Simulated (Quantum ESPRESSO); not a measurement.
System: BaTiO3, space group Pm-3m.

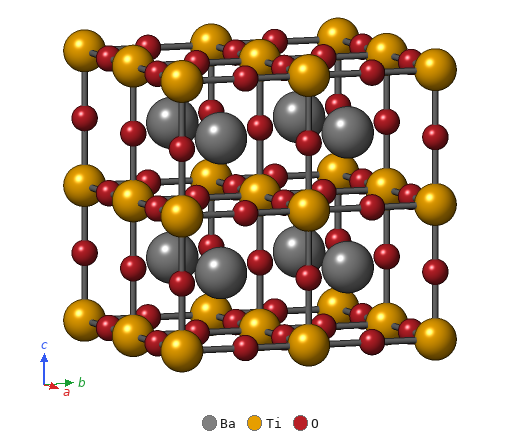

The structure (barium grey, titanium orange, oxygen red). 2×2×2 cells are drawn. Some periodic images of atoms are drawn too.

It takes space group Pm-3m (No. 221, cubic). The conventional cell has a = 4.027 Å, b = 4.027 Å, c = 4.027 Å, α = 90.00°, β = 90.00°, γ = 90.00°. Nearest to Ba lie 12 O at 2.85 Å. Nearest to Ti lie 6 O at 2.01 Å. Nearest to O lie 2 Ti at 2.01 Å and 4 Ba at 2.85 Å. Farther neighbours and most contacts between anions are not listed.

```xyz
5
Lattice="4.0274 0.0000 0.0000 0.0000 4.0274 0.0000 0.0000 0.0000 4.0274" Properties=species:S:1:pos:R:3 pbc="T T T"
Ba    2.0137    2.0137    2.0137
Ti    0.0000    0.0000    0.0000
O     2.0137    0.0000    0.0000
O     0.0000    2.0137    0.0000
O     0.0000    0.0000    2.0137
```

Computed with Quantum ESPRESSO 7.5: DFT PBE, scalar-relativistic, plane waves, GBRV ultrasoft pseudopotentials. Settings: cutoff 55 Ry, 8×8×8 k-mesh, fixed occupations, response threshold 1.00e-18, field response on, q point (0, 0, 0).

Question: Predict the Born charge (rows field, columns displacement), before the sum rule.

Neutrality makes the Born charges add up to zero. The most electronegative element, O, alone carries negative charge. Symmetry leaves 3 kinds of site among the 5 atoms, and equivalent atoms share their principal values. Mean Born charge (rows field, columns displacement), before the sum rule: Ba1 2.76, Ti2 7.41, O3 -3.39 e.

Born charge (rows field, columns displacement), before the sum rule (e), principal values of the symmetric part by kind of site:

```
atom  atoms with these values    low  middle   high   mean
 Ba1                        1   2.76    2.76   2.76   2.76
 Ti2                        1   7.41    7.41   7.41   7.41
  O3                        3  -5.89   -2.14  -2.14  -3.39
```

In full for Ba1:

```
2.76 0.00 0.00
0.00 2.76 0.00
0.00 0.00 2.76
```

Wall times in the study that this comes from, which may hold more runs than are used here (PBE, BaTiO3, 5 atoms, k-mesh 8×8×8, cutoff 55 Ry), all on 4 MPI ranks of Arm Neoverse V1, shared host:

| program | run | wall time |
| --- | --- | --- |
| Quantum ESPRESSO's pw.x | SCF | 38 s |
| Quantum ESPRESSO's ph.x | phonons by linear response | 15 min |

Each time is that of one step. Some steps read the files of earlier runs, which need not all be listed here.

[Host names and launcher messages were left out of these logs when they were recorded.]

[Logs are printed without paths, hosts, clocks, repeated set-up lines and the standing remarks that a program may print on its own settings, such as how far it seeks lower states.]

[Hosts, paths, dates, database ids (printed as entryN), source tags and the programs' standing remarks are cut or masked in the printed files.]
